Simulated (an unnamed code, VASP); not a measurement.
# In11Ga5O24 (partly crystallised 69In2O3-31Ga2O3 (mol %)) in two plane-wave programs

Wanted: the spread between two codes on one cell, functional and k mesh. The structure shown is frame 84 of the unnamed code's trajectory.

Main program and level: unnamed code; plane waves, with VASP 6.6.1 beside it; single point at r2SCAN.

## Step 1: Set-up

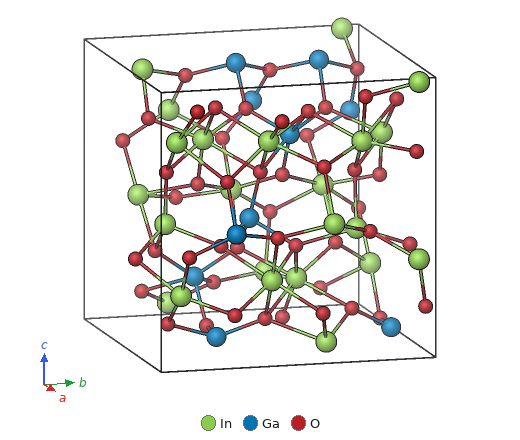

Start, viewed slightly off an axis; indium green, gallium blue, oxygen red. Some periodic images of atoms are drawn too.

The cell holds 80 atoms: 22 In, 10 Ga and 48 O. Cell: a = 10.118 Å, b = 10.118 Å, c = 10.118 Å, α = 90.0°, β = 90.0°, γ = 90.0°. As first built, before any earlier steps moved the atoms: 80 atoms (22 Sc, 10 Fe, 48 O) placed at random at 3.87 g/cm^3, melted at 5000 K for 10 ps at fixed volume with the Morse and Coulomb pair potential with partial charges (Pedone, Malavasi, Menziani, Cormack and Segre, J. Phys. Chem. B 110, 11780 (2006)). Quenched from 5000 K to 300 K at 20 K/ps and fixed volume, held 10 ps at zero pressure, then minimised at fixed cell. Then Sc was replaced by In, Fe was replaced by Ga and the cell scaled by 1.027 (the potential has no terms for the new elements, so the cell is a start for a DFT relaxation).

## Step 2: unnamed code: dynamics, r2SCAN

The unnamed code runs on its default PAW (the set named soft_2) files.

This run makes the geometry at which the two programs are then compared.

input.yaml reads:

```yaml
crystal:
  lattice:
    - [10.11761, 0.0, 0.0]
    - [0.0, 10.11761, 0.0]
    - [0.0, 0.0, 10.11761]
  atoms:
    - { symbol: In, position: [0.77305, 0.65795, 0.01991] }
    - { symbol: In, position: [0.50637, 0.95252, 0.71718] }
    - { symbol: In, position: [0.784, 0.4676, 0.25694] }
    - { symbol: In, position: [0.12475, 0.62681, 0.1679] }
    - { symbol: In, position: [0.76751, 0.13924, 0.23484] }
    - { symbol: In, position: [0.29495, 0.12393, 0.96068] }
    - { symbol: In, position: [0.77927, 0.45313, 0.74637] }
    - { symbol: In, position: [0.7845, 0.12087, 0.75978] }
    - { symbol: In, position: [0.65894, 0.8035, 0.40501] }
    - { symbol: In, position: [0.28692, 0.77624, 0.49105] }
    - { symbol: In, position: [0.02217, 0.29547, 0.03353] }
    - { symbol: In, position: [0.50057, 0.63343, 0.20093] }
    - { symbol: In, position: [0.29388, 0.94786, 0.22757] }
    - { symbol: In, position: [0.78056, 0.79434, 0.74094] }
    - { symbol: In, position: [0.50778, 0.29281, 0.72301] }
    - { symbol: In, position: [0.05208, 0.29293, 0.75257] }
    - { symbol: In, position: [0.25831, 0.12531, 0.48498] }
    - { symbol: In, position: [0.25668, 0.46307, 0.48034] }
    - { symbol: In, position: [0.96702, 0.94651, 0.32772] }
    - { symbol: In, position: [0.54766, 0.1502, 0.43218] }
    - { symbol: In, position: [0.00334, 0.94563, 0.98888] }
    - { symbol: In, position: [0.98224, 0.6371, 0.48632] }
    - { symbol: Ga, position: [0.97343, 0.28648, 0.4745] }
    - { symbol: Ga, position: [0.04481, 0.61261, 0.7723] }
    - { symbol: Ga, position: [0.29487, 0.46454, 0.96254] }
    - { symbol: Ga, position: [0.59682, 0.31601, 0.03115] }
    - { symbol: Ga, position: [0.28796, 0.78764, 0.94797] }
    - { symbol: Ga, position: [0.54413, 0.45598, 0.4461] }
    - { symbol: Ga, position: [0.59134, 0.95324, 0.0348] }
    - { symbol: Ga, position: [0.09521, 0.95145, 0.68382] }
    - { symbol: Ga, position: [0.50598, 0.62111, 0.72785] }
    - { symbol: Ga, position: [0.28434, 0.2974, 0.22376] }
    - { symbol: O, position: [0.42479, 0.78055, 0.81357] }
    - { symbol: O, position: [0.11837, 0.76203, 0.62688] }
    - { symbol: O, position: [0.40481, 0.28776, 0.53641] }
    - { symbol: O, position: [0.14272, 0.83253, 0.12047] }
    - { symbol: O, position: [0.67495, 0.94941, 0.85371] }
    - { symbol: O, position: [0.61392, 0.45289, 0.62104] }
    - { symbol: O, position: [0.39226, 0.95098, 0.0457] }
    - { symbol: O, position: [0.63984, 0.60074, 0.35599] }
    - { symbol: O, position: [0.16099, 0.63062, 0.3785] }
    - { symbol: O, position: [0.16399, 0.29402, 0.39539] }
    - { symbol: O, position: [0.62479, 0.13305, 0.086] }
    - { symbol: O, position: [0.4302, 0.46224, 0.825] }
    - { symbol: O, position: [0.33914, 0.63331, 0.08055] }
    - { symbol: O, position: [0.11361, 0.45774, 0.63243] }
    - { symbol: O, position: [0.19522, 0.29762, 0.89384] }
    - { symbol: O, position: [0.11707, 0.13993, 0.62987] }
    - { symbol: O, position: [0.35021, 0.95999, 0.57894] }
    - { symbol: O, position: [0.91319, 0.45613, 0.4152] }
    - { symbol: O, position: [0.43317, 0.12399, 0.81562] }
    - { symbol: O, position: [0.67662, 0.29796, 0.85243] }
    - { symbol: O, position: [0.6496, 0.30875, 0.34574] }
    - { symbol: O, position: [0.87404, 0.28561, 0.64869] }
    - { symbol: O, position: [0.65184, 0.99928, 0.34343] }
    - { symbol: O, position: [0.37642, 0.12582, 0.31247] }
    - { symbol: O, position: [0.9197, 0.76934, 0.90371] }
    - { symbol: O, position: [0.15827, 0.42631, 0.12768] }
    - { symbol: O, position: [0.9013, 0.95564, 0.68464] }
    - { symbol: O, position: [0.91489, 0.607, 0.15995] }
    - { symbol: O, position: [0.61597, 0.79811, 0.60921] }
    - { symbol: O, position: [0.95665, 0.14216, 0.89438] }
    - { symbol: O, position: [0.39516, 0.45492, 0.31499] }
    - { symbol: O, position: [0.6184, 0.12079, 0.62356] }
    - { symbol: O, position: [0.68079, 0.62572, 0.8365] }
    - { symbol: O, position: [0.86909, 0.79111, 0.41233] }
    - { symbol: O, position: [0.91334, 0.13494, 0.38469] }
    - { symbol: O, position: [0.1654, 0.13673, 0.12378] }
    - { symbol: O, position: [0.16143, 0.94824, 0.39326] }
    - { symbol: O, position: [0.63938, 0.49569, 0.10019] }
    - { symbol: O, position: [0.38996, 0.60298, 0.56006] }
    - { symbol: O, position: [0.87791, 0.98112, 0.14592] }
    - { symbol: O, position: [0.40323, 0.30593, 0.06391] }
    - { symbol: O, position: [0.41559, 0.79648, 0.32216] }
    - { symbol: O, position: [0.62904, 0.77936, 0.1083] }
    - { symbol: O, position: [0.17318, 0.9469, 0.86455] }
    - { symbol: O, position: [0.1834, 0.62478, 0.88854] }
    - { symbol: O, position: [0.95319, 0.44369, 0.87207] }
    - { symbol: O, position: [0.88172, 0.62201, 0.66471] }
    - { symbol: O, position: [0.85177, 0.30563, 0.14474] }
kpoints:
  mp_grid: { grid: [1, 1, 1] }
hamiltonian:
  xc: r2scan
scf:
  occupations: { method: fermi_dirac, width: 0.025 }
output:
  forces: true
md:
  timestep: 1.0
  n_steps: 84
  ensemble: nvt_nose_hoover
  temperature: 300
  initial_velocities: maxwell_boltzmann
  seed: 2637
```

Started as:

```
$ dft run input.yaml --threads 4 --pin off --max-ram 8192MiB --backend cpu --events-out ev --progress --plain --runs-dir out
```

Numbers of over 12 decimals in the logs are rounded to 6 here.

The log of the run:

```text
Warning: md: disabling space-group detection — thermal motion breaks the input geometry's symmetry, so no spatial operation reduces the k-mesh or symmetrises the density; time reversal is kept, so that k and −k are solved as one point where they differ and the mesh holds both, and exact exchange and, on two spinor components, a DFT+U term hold to it where the run has them: on two components no moment then forms, and  [...]
Engine: dft, aarch64-unknown-linux-gnu
Pseudopotentials: kind: paw
Pseudopotential: In, paw, valence charge 13, recommended cutoff 500 eV (meta_gga), In.paw
Pseudopotential: Ga, paw, valence charge 13, recommended cutoff 500 eV (meta_gga), Ga.paw
Pseudopotential: O, paw, valence charge 6, recommended cutoff 500 eV (meta_gga), O.paw
Functional definition: r2SCAN
  parameter k0 = 0.174
  parameter k1 = 0.065
  parameter a1 = 4.9479
  exchange = r2scan_x(k0 = k0, k1 = k1, a1 = a1)
  correlation = r2scan_c
Crystal: 80 atoms, lattice volume = 1035.700 Å³
Basis set: ecut = 500 eV, 26193 PW (Γ), exchange–correlation on 300×300×300 points (64 copies of the dense FFT grid, shifted against one another)
Bands: 432, of which v1, the nominal top of the filled ones, is band 352 counted from 1 (351 counted from 0)
Symmetry: 1 space group operations
k-points: 1
Non-local potential: In, projectors of the file, l = 0: 2, l = 1: 2, l = 2: 2, l = 3: 2
Non-local potential: Ga, projectors of the file, l = 0: 2, l = 1: 2, l = 2: 3, l = 3: 1
Non-local potential: O, projectors of the file, l = 0: 2, l = 1: 2, l = 2: 1
PAW form: soft (Blöchl's): semilocal exchange-correlation on the pseudo side does not see the compensation charge
PAW frozen core: In, regenerated for the run's functional (the file was generated under x = pbe(κ = 0.804, μ = 0.219515), c = pbe(β = 0.066725))
PAW frozen core: Ga, regenerated for the run's functional (the file was generated under x = pbe(κ = 0.804, μ = 0.219515), c = pbe(β = 0.066725))
PAW frozen core: O, regenerated for the run's functional (the file was generated under x = pbe(κ = 0.804, μ = 0.219515), c = pbe(β = 0.066725))
PAW one-centre angular grid: In, 590 points (default); XC on 289 of its mesh's 2783 points in the sphere
PAW one-centre angular grid: Ga, 590 points (default); XC on 160 Gauss nodes
PAW one-centre angular grid: O, 302 points (default); XC on 160 Gauss nodes
Initial density: superposition of atomic densities (neutral atoms: chi_scale 0, normalization atom), corrected by the library's trained network
Initial wavefunctions: pseudopotential atomic-orbital guess
Functional: x = r2scan, c = r2scan; τ floored in thin density (d = 2e-4 eV/Å³)
SCF iter   1: F=—  HF=-188668.176680 eV  |F-HF|=—  |Δ(HF+E_count)|=         —  Δρ=1.31e-2  dr2=1.25e0  dr2_τ=2.61e0  ethr=1.77e-3  ⟨swp⟩=6.0  Hψ=1605  notcnv=0  defer=1
preconditioner: auto → Resta (q_TF=auto, 2.558 Å⁻¹)  ε∞=4.1  [insulator: Δε(μ)=1.471 eV  Ē_g=17.266 eV  σ=0.025 eV  W_gap=1.00  n_scr=256 (ndim 8)  ℏωp=30.6 eV  f_vac=0.047  D(μ)=0.00/eV (n_scr^D=0)  ε∞_Penn≈4.1]
SCF iter   2: F=—  HF=-188669.209601 eV  |F-HF|=—  |Δ(HF+E_count)|=    1.03e0  Δρ=6.74e-3  dr2=2.73e-1  dr2_τ=2.05e-2  ethr=1.78e-4  ⟨swp⟩=2.0  Hψ=855  notcnv=0  defer=73
SCF iter   3: F=—  HF=-188669.194440 eV  |F-HF|=—  |Δ(HF+E_count)|=   1.52e-2  Δρ=2.00e-3  dr2=2.61e-2  dr2_τ=2.47e-3  ethr=3.87e-5  ⟨swp⟩=2.0  Hψ=510  notcnv=0  defer=49
automatic band count: iteration 3 solves 408 bands in place of 432: the levels show a gap, and the empty bands left out lie too high to hold charge; the band table lists the bands solved (type scf.n_extra_bands for more)
SCF iter   4: F=—  HF=-188669.190885 eV  |F-HF|=—  |Δ(HF+E_count)|=   3.56e-3  Δρ=5.92e-4  dr2=3.32e-3  dr2_τ=5.58e-4  ethr=3.70e-6  ⟨swp⟩=2.0  Hψ=718  notcnv=0  defer=49
SCF iter   5: F=—  HF=-188669.190574 eV  |F-HF|=—  |Δ(HF+E_count)|=   3.11e-4  Δρ=2.13e-4  dr2=3.98e-4  dr2_τ=4.68e-5  ethr=4.71e-7  ⟨swp⟩=2.0  Hψ=711  notcnv=0  defer=49
SCF iter   6: F=—  HF=-188669.190723 eV  |F-HF|=—  |Δ(HF+E_count)|=   1.49e-4  Δρ=9.46e-5  dr2=8.87e-5  dr2_τ=1.02e-5  ethr=5.66e-8  ⟨swp⟩=2.0  Hψ=680  notcnv=0  defer=49
SCF iter   7: F=—  HF=-188669.190725 eV  |F-HF|=—  |Δ(HF+E_count)|=   2.38e-6  Δρ=3.55e-5  dr2=1.22e-5  dr2_τ=1.55e-6  ethr=1.26e-8  ⟨swp⟩=2.0  Hψ=684  notcnv=0  defer=49
SCF iter   8: F=—  HF=-188669.188792 eV  |F-HF|=—  |Δ(HF+E_count)|=   1.93e-3  Δρ=1.16e-5  dr2=1.63e-6  dr2_τ=1.28e-7  ethr=1.73e-9  ⟨swp⟩=2.0  Hψ=723  notcnv=0  defer=49
[...]
md step    81: t =    81.00 fs  T =   331.0 K  F+E_penalty+E_count = -188669.68800589 eV  E_kin = 3.380198 eV  conserved = -188666.12576984 eV  (3 SCF iters)
[...]
md step    82: t =    82.00 fs  T =   329.2 K  F+E_penalty+E_count = -188669.67546634 eV  E_kin = 3.361303 eV  conserved = -188666.12574051 eV  (3 SCF iters)
[...]
md step    83: t =    83.00 fs  T =   327.9 K  F+E_penalty+E_count = -188669.66944822 eV  E_kin = 3.348813 eV  conserved = -188666.12575233 eV  (3 SCF iters)
[...]
md step    84: t =    84.00 fs  T =   327.3 K  F+E_penalty+E_count = -188669.66980350 eV  E_kin = 3.342569 eV  conserved = -188666.12580840 eV  (8 SCF iters)
iter 1 solved again at ethr=4.72e-12 eV; its pass at ethr=3.10e-3 eV (dr2=3.32e-8 eV) is discarded
SCF iter   1: F=—  HF=-188669.669804 eV  |F-HF|=—  |Δ(HF+E_count)|=         —  Δρ=1.92e-6  dr2=3.33e-8  dr2_τ=4.15e-9  ethr=4.72e-12  ⟨swp⟩=8.0  Hψ=1783  notcnv=0
preconditioner: auto → Resta (q_TF=auto, 2.558 Å⁻¹)  ε∞=4.2  [insulator: Δε(μ)=1.381 eV  Ē_g=17.179 eV  σ=0.025 eV  W_gap=1.00  n_scr=256 (ndim 8)  ℏωp=30.6 eV  f_vac=0.048  D(μ)=0.00/eV (n_scr^D=0)  ε∞_Penn≈4.2]
SCF iter   2: F=-188669.669804 eV  HF=-188669.669804 eV  |F-HF|=3.49e-10  |Δ(HF+E_count)|=   3.43e-9  Δρ=6.22e-7  dr2=4.95e-9  dr2_τ=1.25e-9  ethr=4.72e-12  ⟨swp⟩=4.0  Hψ=1150  notcnv=0
SCF 86 converged in 2 iterations: F = -188669.669804 eV  dr2 = 4.95e-9
SCF converged after 2 iterations
Free energy (F): -188669.669804 eV
Harris-Foulkes:  -188669.669804 eV  (|F-HF|=3.49e-10)
Internal energy: -188669.669804 eV  (E = F + TS)
E sigma→0 (E₀):  -188669.669804 eV
Fermi energy:    8.198462 eV
--- Per-component energies (eV) ---
  E_band       = -1268.224873
  E_kinetic    = 14981.220428
  E_local      = -60547.110234  (includes V_loc(G=0)·N_el)
  E_nonlocal   = 14825.943158
  E_hartree    = 25081.444073
  E_xc         = -8495.513761
  E_vxc        = -7910.927988  (∫ρ·V_xc dr)
  E_paw        = -120018.119880  (= ΣΔE_a)
  E_vpaw       = -13287.085210  (= ΣTr[D̂ρ^β])
  E_aug_tail   = 0.048230  (compensation charges beyond the density's cutoff)
  E_vtau       = 506.798136  (kinetic-family band-sum trace: ∫τ·v_τ [+ j·A + Jᵃ·Aᵃ] dr)
  E_ewald      = -54510.759962
  E_core_change = 13.178146  (= ΣΔE_core)
  E_smearing   = -0.000000  (= −TS)
  E_closure    = 0.000000  (closes the sum)
  Σ components = -188669.669804   (vs F -188669.669804, Δ=0.00e0)
--- Forces (eV/Å), atoms counted from 1 ---
  atom   1  In    -1.15799055    -0.69516080     0.07428646
  atom   2  In     0.42730998    -0.02350565     0.09804239
  atom   3  In    -0.15928532     0.59260472    -0.48462657
  atom   4  In    -0.73936643    -0.65120703     0.43348648
  atom   5  In    -0.35830624    -0.46110158    -0.01609614
  atom   6  In    -0.48038484    -0.44687153     0.76732975
  atom   7  In     0.66407701     0.02628452    -0.20111661
  atom   8  In    -0.22488912     0.48113985    -0.17400761
  atom   9  In    -0.00621899    -0.39054497    -0.05507740
  atom  10  In     0.24185109    -0.72100433    -0.16069640
  atom  11  In    -0.34019093    -0.08211373    -0.14090352
  atom  12  In     0.26668325    -0.87596207    -0.79876413
  atom  13  In    -0.07669206     0.39598464     0.88660855
  atom  14  In    -0.36781572    -0.42732959     0.09518034
  atom  15  In     0.52765537     0.11369339     0.15450544
  atom  16  In    -0.50538543    -0.38207726     0.02366131
  atom  17  In     0.97922748    -0.11830863     0.16598623
  atom  18  In     1.23491744    -0.10070779    -0.45370431
  atom  19  In    -1.09922172    -0.48541599     0.43822431
  atom  20  In    -0.23741247    -0.01919642     0.08258601
  atom  21  In     0.17008561     0.03950630     0.63174326
  atom  22  In     0.20438958    -0.02908915    -0.30200940
  atom  23  Ga    -0.22132402    -1.32696792    -0.08974094
  atom  24  Ga    -2.76753157    -0.04973961    -0.73183030
[...]
atom  73  O     -0.19057977    -0.47947507     0.06123318
  atom  74  O     -0.20052543     0.48741453     0.44355157
  atom  75  O      0.53130355    -1.49334366     0.69547054
  atom  76  O     -0.20978860    -0.55724188    -0.12777346
  atom  77  O      1.60169188     0.09971083     2.58521526
  atom  78  O     -0.20183268    -0.91034716     0.11632043
  atom  79  O     -0.27481074     0.58366088    -0.29446086
  atom  80  O      0.51298409    -0.10327106    -0.62722389
  max |Σ_I F_I| component: 7.39e-5 eV/Å
--- MD trajectory: 84 steps, t = 0.0 → 84.0 fs ---
  final state: T = 327.3 K   F+E_penalty+E_count = -188669.66980350 eV   E_kin = 3.342569 eV
  conserved energy: peak-to-peak 1.552e-3 eV (1.940e-5 eV/atom) over 84.0 fs
```

The job ended after 22 min (4 threads of Arm Neoverse V2, shared host; peak memory 3.1 GiB).

Reading the cycles: dr2 is the Hartree energy of the density residual (eV), the measure of convergence; HF is the Harris–Foulkes estimate of the energy, which meets the free energy F at convergence.

(Part 1 of 2 ends here.)

[Lines on the potential files, build, host, timing and source positions are cut from VASP's logs without a mark.]

[Logs are printed without paths, hosts, clocks, repeated set-up lines and the standing remarks that a program may print on its own settings, such as how far it seeks lower states.]

[Hosts, paths, dates, database ids (printed as entryN), source tags and the programs' standing remarks are cut or masked in the printed files.]
